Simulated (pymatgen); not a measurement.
# Powder pattern of Se

Selenium (space group P3₁21, No. 152), with a = 4.366 Å and c = 4.954 Å. The X-ray powder pattern was calculated from the crystal structure from 5° to 75° for Co Kα₁ radiation (1.7890 Å) (kinematic theory, neutral, spherical atoms, a B factor of 0.3 Å²). Lines under 1 % of the strongest are left out. Each line is drawn as a peak 0.22° wide.

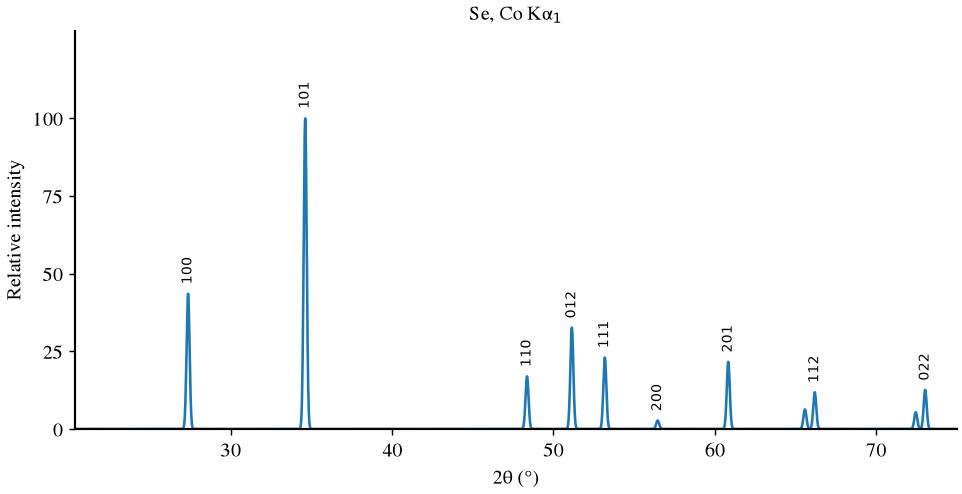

(101) dominates at 2θ = 34.63° (d = 3.006 Å). The next strongest, (100) at 27.37°, reaches 44 % of it. The first line, (100) at 27.37°, comes from the widest-spaced planes that reflect noticeably, 3.781 Å apart.

Run time: 3 s on 1 thread of AMD EPYC 7R43 (Zen 3), shared host (pymatgen, X-ray powder pattern, Se).
